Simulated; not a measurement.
# SiNH₃ (triplet): inputs that go wrong at distance N1–H4 along a hydrogen transfer = 0.942 Å

1 input is run for SiNH₃ (triplet) as typed; the log has to tell whether the result can be used and what must change.

Computed with an electronic-structure code, Gaussian basis. Level: the settings change from run to run.

**1. The system**

The geometry derives from fragments relaxed apart (PBE0/def2-TZVP) and kept rigid, so it is no stationary point. A hydrogen atom is moved between rigid fragments.

5 atoms, charge 0, spin multiplicity 3.

Atoms are counted from 1 here; the program's logs count them from 0.

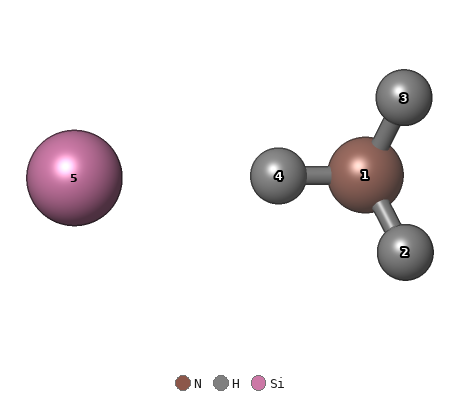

The structure; nitrogen brown, hydrogen grey, silicon pink; atoms are numbered from 1 in the order of the file.

**2. Input 1**

Contents of in.yaml:

```yaml
crystal:
  periodic: [false, false, false]
  atoms:
    - {symbol: N, position_ang: [-1.043150, -0.006686, -0.010407]}
    - {symbol: H, position_ang: [-1.200470, 0.505491, -0.010407]}
    - {symbol: H, position_ang: [-1.200470, -0.219584, 0.455426]}
    - {symbol: H, position_ang: [-0.544643, -0.006686, -0.010407]}
    - {symbol: Si, position_ang: [0.625947, -0.006686, -0.010407]}
basis:
  gaussian: {orbitals: STO-3G}
magnetization: {spin_polarized: false, initial_magnetization: 2}
hamiltonian: {xc: {name: B3LYP}}
correlation: {method: ccsd_t, electrons: outside_noble_gas}
```

Run with:

```console
dft run in.yaml --threads 1 --pin off --events-out ev --progress --plain --max-ram 2393MiB
```

What it wrote:

```text
Functional definition: B3LYP
  name "B3LYP"
  cite "Stephens, Devlin, Chabalowski & Frisch, J. Phys. Chem. 98, 11623 (1994) doi:10.1021/j100096a001"
  cite "Becke, Phys. Rev. A 38, 3098 (1988) doi:10.1103/PhysRevA.38.3098"
  cite "Lee, Yang & Parr, Phys. Rev. B 37, 785 (1988) doi:10.1103/PhysRevB.37.785"
  cite "Vosko, Wilk & Nusair, Can. J. Phys. 58, 1200 (1980) doi:10.1139/p80-159"
  parameter a0 = 0.2
  parameter ax = 0.72
  parameter ac = 0.81
  exchange = (1 - a0 - ax)*slater_x + ax*b88_x + a0*exact_x
  correlation = (1 - ac)*vwn_rpa_c + ac*lyp_c
200 factors; integrals over basis functions are off by at most 3.9e-5 eV
mean field evaluation 1: about -9222.2702 eV, gradient 1.1e1 eV
mean field evaluation 2: about -9222.2636 eV, gradient 1.1e1 eV
mean field evaluation 4: about -9222.6012 eV, gradient 1.9e-1 eV
mean field evaluation 8: about -9222.6008 eV, gradient 1.1e-4 eV
mean field -9222.60075838 eV, -338.9243265671 hartree, gradient 2.5e-6 eV, S^2 2.000000; 0 other end points of the search recorded, 0 dependent functions left out
mean field evaluation 16: about -9200.5902 eV, gradient 1.9e0 eV
6 core orbitals not correlated: weight in the atoms' cores, before any rotation towards them, 0.999 or more for the frozen orbitals, at most 0.000 for the correlated occupied ones
reference -9200.48811161 eV, -338.1117017868 hartree; 7, 5 occupied and 4, 6 virtual orbitals, 200 factors
second order -0.71285228 eV of doubles, -0.05291845 eV of singles
cycle   1  -0.92616742 eV  change   -1.6e-1 eV  update   2.9e-2
cycle   2  -0.99756418 eV  change   -7.1e-2 eV  update   1.2e-2
cycle   3  -0.99496362 eV  change    2.6e-3 eV  update   2.7e-3
cycle   4  -0.99572333 eV  change   -7.6e-4 eV  update   1.4e-3
cycle   5  -0.99603450 eV  change   -3.1e-4 eV  update   4.9e-4
cycle   6  -0.99611410 eV  change   -8.0e-5 eV  update   1.3e-4
cycle   7  -0.99612327 eV  change   -9.2e-6 eV  update   3.1e-5
cycle   8  -0.99612067 eV  change    2.6e-6 eV  update   1.5e-5
perturbative correction -0.00278372 eV, -0.0001022998 hartree
Total energy: -9201.48701600 eV, -338.1484108461 hartree
```

It took 0.69 s on 1 thread of Arm Neoverse V2, shared host.

Diagnosis: The run converged, which proves nothing about the input. The coordinates are scaled by the bohr-ångström factor. The shortest distance is 0.50 Å, against 0.94 Å in the geometry of step 1. Its energy belongs to another geometry. Cure: restore the coordinates in ångström.

**3. How the runs ended**

```csv
input,level,ended,cause,time
1,CCSD(T)/STO-3G,converged,the coordinates are scaled by the bohr-ångström factor,0.69 s
```

1 converged. The input that converges on a wrong geometry or spin is the dangerous one: no error points at it, so geometry and ⟨S²⟩ have to be checked.
